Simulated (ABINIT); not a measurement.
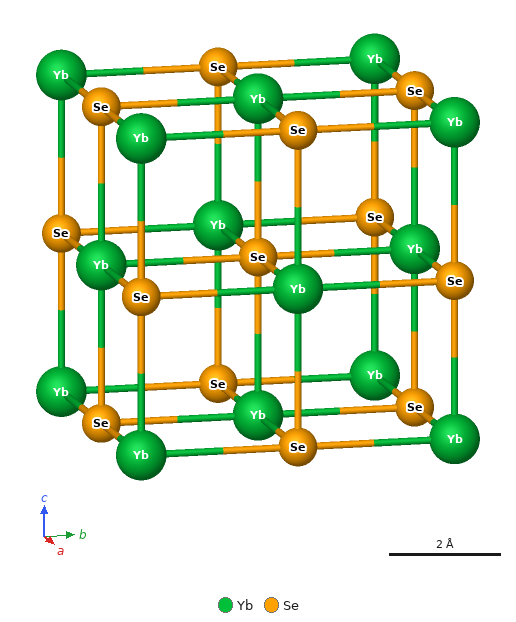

Figure 1. The input geometry (ball-and-stick view of the cell 4 times as large as that of the calculation, set on its symmetry axes, seen slightly off an axis). Near neighbours in the crystal (not all of them lie inside the picture): Yb has 6 Se at 2.93 Å; Se has 6 Yb at 2.93 Å.

**Phonon calculation, with input and output: YbSe (part 1 of 3)**

YbSe (2 atoms in the cell), computed with Kohn-Sham DFT of a periodic cell, PBEsol, JTH PAW PBE v2.0, spin-polarised (ABINIT 10.8.3).

The structure derives from an entry of the Crystallography Open Database.

### Input file
```
# Datasets
ndtset 2

# Pseudopotentials
pp_dirpath "./"
pseudos "Yb.GGA_PBE-JTH.xml, Se.GGA_PBE-JTH.xml"

# Structure
acell 3*1.0 Angstrom
rprim
     0.0000000000     2.9335000000     2.9335000000
     2.9335000000     0.0000000000     2.9335000000
     2.9335000000     2.9335000000     0.0000000000
ntypat 2
znucl 70 34
natom 2
typat 1 2
xred
            0.0            0.0            0.0
            1/2            1/2            1/2

# Plane-wave basis
ecut 15.0
pawecutdg 30.0
pawxcdev 0

# k points
ngkpt 4 4 4
nshiftk 4
shiftk
     0.5000000000     0.5000000000     0.5000000000
     0.5000000000     0.0000000000     0.0000000000
     0.0000000000     0.5000000000     0.0000000000
     0.0000000000     0.0000000000     0.5000000000

# Exchange and correlation
ixc -116133

# Bands and occupations
nband 27
occopt 3
tsmear 0.05 eV

# Spin
nsppol 2
spinat
     0.0000000000     0.0000000000     1.0000000000
     0.0000000000     0.0000000000     0.0000000000

# SCF cycle
nstep 80

# Output
prteig 0
prtebands 0
prtwf 0
prtden 0
prtpot 0

# Dataset 1: ground state
kptopt1 1
tolvrs1 1.0e-11
prtwf1 1
tolwfr1 1.0e-14
nbdbuf1 4
nline1 6

# Dataset 2: response at q = 0 to atomic displacements
rfphon2 1
rfatpol2 1 2
rfdir2 1 1 1
getwfk2 1
kptopt2 2
nqpt2 1
qpt2 0.0 0.0 0.0
tolvrs2 1.0e-8
```

### File mrgddb.in
```
merged_DDB
YbSe
2
runo_DS1_DDB
runo_DS2_DDB
```

### File anaddb.abi
```
ddb_filepath "merged_DDB"
output_file "anaddb.abo"
outdata_prefix "ana"
asr 1
chneut 0
dipdip 0
dieflag 0
enunit 0
eivec 1
nph1l 1
qph1l 0.0 0.0 0.0 1.0
```

Launch command:
```bash
abinit run.abi > log 2>&1
mrgddb < mrgddb.in > mrgddb.log 2>&1
anaddb anaddb.abi > anaddb.log 2>&1
```

### What the program printed
```
.Version 10.8.3 of ABINIT
 DATASET    1 : space group Fm -3 m (#225); Bravais cF (face-center cubic)
================================================================================
 Values of the parameters that define the memory need for DATASET  1.
     intxc =       0    ionmov =       0      iscf =      17    lmnmax =      32
     lnmax =       8     mgfft =      30  mpssoang =       4    mqgrid =    3001
     natom =       2  nloc_mem =       2    nspden =       2   nspinor =       1
    nsppol =       2      nsym =      48    n1xccc =       1    ntypat =       2
    occopt =       3   xclevel =       2
       mpw =         955          nfft =       27000          nkpt =          10
 PAW method is used; the additional fine FFT grid is defined by:
   mgfftf=        40    nfftf =     64000
================================================================================
================================================================================

 DATASET    2 : space group Fm -3 m (#225); Bravais cF (face-center cubic)
================================================================================
 Values of the parameters that define the memory need for DATASET  2 (RF).
     intxc =       0      iscf =       7    lmnmax =      32     lnmax =       8
     mgfft =      30  mpssoang =       4    mqgrid =    3001     natom =       2
  nloc_mem =       2    nspden =       2   nspinor =       1    nsppol =       2
      nsym =      48    n1xccc =       1    ntypat =       2    occopt =       3
   xclevel =       2
      nfft =       27000          nkpt =         128
================================================================================
================================================================================

--------------------------------------------------------------------------------
------------- Echo of variables that govern the present computation ------------
--------------------------------------------------------------------------------
 -outvars: echo values of preprocessed input variables --------
            acell      1.8897261259E+00  1.8897261259E+00  1.8897261259E+00 Bohr
              amu      1.73040000E+02  7.89600000E+01
             ecut      1.50000000E+01 Hartree
           getwfk1          0
           getwfk2          1
             iscf1         17
             iscf2          7
              ixc     -116133
           jdtset        1    2
                       outvar_i_n : Printing only first  50 k-points.
           kptopt1          1
           kptopt2          2
         kptrlatt        4   -4    4     -4    4    4     -4   -4    4
          kptrlen      4.43480927E+01
            natom           2
            nband1         27
            nband2         27
           nbdbuf1          4
           nbdbuf2          2
           ndtset           2
            ngfft          30      30      30
          ngfftdg          40      40      40
             nkpt1         10
             nkpt2        128
            nline1          6
            nline2          4
             nqpt1          0
             nqpt2          1
           nspden           2
           nsppol           2
            nstep          80
             nsym          48
           ntypat           2
                       prtocc : prtvol=0, do not print more k-points.
                       1.000000  1.000000  1.000000  1.000000  1.000000  1.000000
                       1.000000  1.000000  1.000000  1.000000  1.000000  1.000000
                       1.000000  1.000000  1.000000  0.000000  0.000000  0.000000
                       0.000000  0.000000  0.000000  0.000000  0.000000  0.000000
                       0.000000  0.000000  0.000000
                       1.000000  1.000000  1.000000  1.000000  1.000000  1.000000
                       1.000000  1.000000  1.000000  1.000000  1.000000  1.000000
                       1.000000  1.000000  1.000000  0.000000  0.000000  0.000000
                       0.000000  0.000000  0.000000  0.000000  0.000000  0.000000
                       0.000000  0.000000  0.000000
                       1.000000  1.000000  1.000000  1.000000  1.000000  1.000000
                       1.000000  1.000000  1.000000  1.000000  1.000000  1.000000
                       1.000000  1.000000  1.000000  0.000000  0.000000  0.000000
                       0.000000  0.000000  0.000000  0.000000  0.000000  0.000000
                       0.000000  0.000000  0.000000
                       1.000000  1.000000  1.000000  1.000000  1.000000  1.000000
                       1.000000  1.000000  1.000000  1.000000  1.000000  1.000000
                       1.000000  1.000000  1.000000  0.000000  0.000000  0.000000
                       0.000000  0.000000  0.000000  0.000000  0.000000  0.000000
                       0.000000  0.000000  0.000000
                       1.000000  1.000000  1.000000  1.000000  1.000000  1.000000
                       1.000000  1.000000  1.000000  1.000000  1.000000  1.000000
                       1.000000  1.000000  1.000000  0.000000  0.000000  0.000000
                       0.000000  0.000000  0.000000  0.000000  0.000000  0.000000
                       0.000000  0.000000  0.000000
                       1.000000  1.000000  1.000000  1.000000  1.000000  1.000000
                       1.000000  1.000000  1.000000  1.000000  1.000000  1.000000
                       1.000000  1.000000  1.000000  0.000000  0.000000  0.000000
                       0.000000  0.000000  0.000000  0.000000  0.000000  0.000000
                       0.000000  0.000000  0.000000
                       1.000000  1.000000  1.000000  1.000000  1.000000  1.000000
                       1.000000  1.000000  1.000000  1.000000  1.000000  1.000000
                       1.000000  1.000000  1.000000  0.000000  0.000000  0.000000
                       0.000000  0.000000  0.000000  0.000000  0.000000  0.000000
                       0.000000  0.000000  0.000000
                       1.000000  1.000000  1.000000  1.000000  1.000000  1.000000
                       1.000000  1.000000  1.000000  1.000000  1.000000  1.000000
                       1.000000  1.000000  1.000000  0.000000  0.000000  0.000000
                       0.000000  0.000000  0.000000  0.000000  0.000000  0.000000
                       0.000000  0.000000  0.000000
                       1.000000  1.000000  1.000000  1.000000  1.000000  1.000000
                       1.000000  1.000000  1.000000  1.000000  1.000000  1.000000
                       1.000000  1.000000  1.000000  0.000000  0.000000  0.000000
                       0.000000  0.000000  0.000000  0.000000  0.000000  0.000000
                       0.000000  0.000000  0.000000
                       1.000000  1.000000  1.000000  1.000000  1.000000  1.000000
                       1.000000  1.000000  1.000000  1.000000  1.000000  1.000000
                       1.000000  1.000000  1.000000  0.000000  0.000000  0.000000
                       0.000000  0.000000  0.000000  0.000000  0.000000  0.000000
                       0.000000  0.000000  0.000000
                       1.000000  1.000000  1.000000  1.000000  1.000000  1.000000
                       1.000000  1.000000  1.000000  1.000000  1.000000  1.000000
                       1.000000  1.000000  1.000000  0.000000  0.000000  0.000000
                       0.000000  0.000000  0.000000  0.000000  0.000000  0.000000
                       0.000000  0.000000  0.000000
                       1.000000  1.000000  1.000000  1.000000  1.000000  1.000000
                       1.000000  1.000000  1.000000  1.000000  1.000000  1.000000
                       1.000000  1.000000  1.000000  0.000000  0.000000  0.000000
                       0.000000  0.000000  0.000000  0.000000  0.000000  0.000000
                       0.000000  0.000000  0.000000
                       1.000000  1.000000  1.000000  1.000000  1.000000  1.000000
                       1.000000  1.000000  1.000000  1.000000  1.000000  1.000000
                       1.000000  1.000000  1.000000  0.000000  0.000000  0.000000
                       0.000000  0.000000  0.000000  0.000000  0.000000  0.000000
                       0.000000  0.000000  0.000000
                       1.000000  1.000000  1.000000  1.000000  1.000000  1.000000
                       1.000000  1.000000  1.000000  1.000000  1.000000  1.000000
                       1.000000  1.000000  1.000000  0.000000  0.000000  0.000000
                       0.000000  0.000000  0.000000  0.000000  0.000000  0.000000
                       0.000000  0.000000  0.000000
                       1.000000  1.000000  1.000000  1.000000  1.000000  1.000000
                       1.000000  1.000000  1.000000  1.000000  1.000000  1.000000
                       1.000000  1.000000  1.000000  0.000000  0.000000  0.000000
                       0.000000  0.000000  0.000000  0.000000  0.000000  0.000000
                       0.000000  0.000000  0.000000
                       1.000000  1.000000  1.000000  1.000000  1.000000  1.000000
                       1.000000  1.000000  1.000000  1.000000  1.000000  1.000000
                       1.000000  1.000000  1.000000  0.000000  0.000000  0.000000
                       0.000000  0.000000  0.000000  0.000000  0.000000  0.000000
                       0.000000  0.000000  0.000000
                       1.000000  1.000000  1.000000  1.000000  1.000000  1.000000
                       1.000000  1.000000  1.000000  1.000000  1.000000  1.000000
                       1.000000  1.000000  1.000000  0.000000  0.000000  0.000000
                       0.000000  0.000000  0.000000  0.000000  0.000000  0.000000
                       0.000000  0.000000  0.000000
                       1.000000  1.000000  1.000000  1.000000  1.000000  1.000000
                       1.000000  1.000000  1.000000  1.000000  1.000000  1.000000
                       1.000000  1.000000  1.000000  0.000000  0.000000  0.000000
                       0.000000  0.000000  0.000000  0.000000  0.000000  0.000000
                       0.000000  0.000000  0.000000
                       1.000000  1.000000  1.000000  1.000000  1.000000  1.000000
                       1.000000  1.000000  1.000000  1.000000  1.000000  1.000000
                       1.000000  1.000000  1.000000  0.000000  0.000000  0.000000
                       0.000000  0.000000  0.000000  0.000000  0.000000  0.000000
                       0.000000  0.000000  0.000000
                       1.000000  1.000000  1.000000  1.000000  1.000000  1.000000
                       1.000000  1.000000  1.000000  1.000000  1.000000  1.000000
                       1.000000  1.000000  1.000000  0.000000  0.000000  0.000000
                       0.000000  0.000000  0.000000  0.000000  0.000000  0.000000
                       0.000000  0.000000  0.000000
                       1.000000  1.000000  1.000000  1.000000  1.000000  1.000000
                       1.000000  1.000000  1.000000  1.000000  1.000000  1.000000
                       1.000000  1.000000  1.000000  0.000000  0.000000  0.000000
                       0.000000  0.000000  0.000000  0.000000  0.000000  0.000000
                       0.000000  0.000000  0.000000
                       1.000000  1.000000  1.000000  1.000000  1.000000  1.000000
                       1.000000  1.000000  1.000000  1.000000  1.000000  1.000000
                       1.000000  1.000000  1.000000  0.000000  0.000000  0.000000
                       0.000000  0.000000  0.000000  0.000000  0.000000  0.000000
                       0.000000  0.000000  0.000000
                       1.000000  1.000000  1.000000  1.000000  1.000000  1.000000
                       1.000000  1.000000  1.000000  1.000000  1.000000  1.000000
                       1.000000  1.000000  1.000000  0.000000  0.000000  0.000000
                       0.000000  0.000000  0.000000  0.000000  0.000000  0.000000
                       0.000000  0.000000  0.000000
                       1.000000  1.000000  1.000000  1.000000  1.000000  1.000000
                       1.000000  1.000000  1.000000  1.000000  1.000000  1.000000
                       1.000000  1.000000  1.000000  0.000000  0.000000  0.000000
                       0.000000  0.000000  0.000000  0.000000  0.000000  0.000000
                       0.000000  0.000000  0.000000
                       1.000000  1.000000  1.000000  1.000000  1.000000  1.000000
                       1.000000  1.000000  1.000000  1.000000  1.000000  1.000000
                       1.000000  1.000000  1.000000  0.000000  0.000000  0.000000
                       0.000000  0.000000  0.000000  0.000000  0.000000  0.000000
                       0.000000  0.000000  0.000000
                       1.000000  1.000000  1.000000  1.000000  1.000000  1.000000
                       1.000000  1.000000  1.000000  1.000000  1.000000  1.000000
                       1.000000  1.000000  1.000000  0.000000  0.000000  0.000000
                       0.000000  0.000000  0.000000  0.000000  0.000000  0.000000
                       0.000000  0.000000  0.000000
                       1.000000  1.000000  1.000000  1.000000  1.000000  1.000000
                       1.000000  1.000000  1.000000  1.000000  1.000000  1.000000
                       1.000000  1.000000  1.000000  0.000000  0.000000  0.000000
                       0.000000  0.000000  0.000000  0.000000  0.000000  0.000000
                       0.000000  0.000000  0.000000
                       1.000000  1.000000  1.000000  1.000000  1.000000  1.000000
                       1.000000  1.000000  1.000000  1.000000  1.000000  1.000000
                       1.000000  1.000000  1.000000  0.000000  0.000000  0.000000
                       0.000000  0.000000  0.000000  0.000000  0.000000  0.000000
                       0.000000  0.000000  0.000000
                       1.000000  1.000000  1.000000  1.000000  1.000000  1.000000
                       1.000000  1.000000  1.000000  1.000000  1.000000  1.000000
                       1.000000  1.000000  1.000000  0.000000  0.000000  0.000000
                       0.000000  0.000000  0.000000  0.000000  0.000000  0.000000
                       0.000000  0.000000  0.000000
                       1.000000  1.000000  1.000000  1.000000  1.000000  1.000000
                       1.000000  1.000000  1.000000  1.000000  1.000000  1.000000
                       1.000000  1.000000  1.000000  0.000000  0.000000  0.000000
                       0.000000  0.000000  0.000000  0.000000  0.000000  0.000000
                       0.000000  0.000000  0.000000
                       1.000000  1.000000  1.000000  1.000000  1.000000  1.000000
                       1.000000  1.000000  1.000000  1.000000  1.000000  1.000000
                       1.000000  1.000000  1.000000  0.000000  0.000000  0.000000
                       0.000000  0.000000  0.000000  0.000000  0.000000  0.000000
                       0.000000  0.000000  0.000000
                       1.000000  1.000000  1.000000  1.000000  1.000000  1.000000
                       1.000000  1.000000  1.000000  1.000000  1.000000  1.000000
                       1.000000  1.000000  1.000000  0.000000  0.000000  0.000000
                       0.000000  0.000000  0.000000  0.000000  0.000000  0.000000
                       0.000000  0.000000  0.000000
                       1.000000  1.000000  1.000000  1.000000  1.000000  1.000000
                       1.000000  1.000000  1.000000  1.000000  1.000000  1.000000
                       1.000000  1.000000  1.000000  0.000000  0.000000  0.000000
                       0.000000  0.000000  0.000000  0.000000  0.000000  0.000000
                       0.000000  0.000000  0.000000
                       1.000000  1.000000  1.000000  1.000000  1.000000  1.000000
                       1.000000  1.000000  1.000000  1.000000  1.000000  1.000000
                       1.000000  1.000000  1.000000  0.000000  0.000000  0.000000
                       0.000000  0.000000  0.000000  0.000000  0.000000  0.000000
                       0.000000  0.000000  0.000000
                       1.000000  1.000000  1.000000  1.000000  1.000000  1.000000
                       1.000000  1.000000  1.000000  1.000000  1.000000  1.000000
                       1.000000  1.000000  1.000000  0.000000  0.000000  0.000000
                       0.000000  0.000000  0.000000  0.000000  0.000000  0.000000
                       0.000000  0.000000  0.000000
                       1.000000  1.000000  1.000000  1.000000  1.000000  1.000000
                       1.000000  1.000000  1.000000  1.000000  1.000000  1.000000
                       1.000000  1.000000  1.000000  0.000000  0.000000  0.000000
                       0.000000  0.000000  0.000000  0.000000  0.000000  0.000000
                       0.000000  0.000000  0.000000
                       1.000000  1.000000  1.000000  1.000000  1.000000  1.000000
                       1.000000  1.000000  1.000000  1.000000  1.000000  1.000000
```

Timing: the PBEsol phonon run behind this took 8.6 min of wall time on one thread of Arm Neoverse V1. The host was shared, so the time is rough.
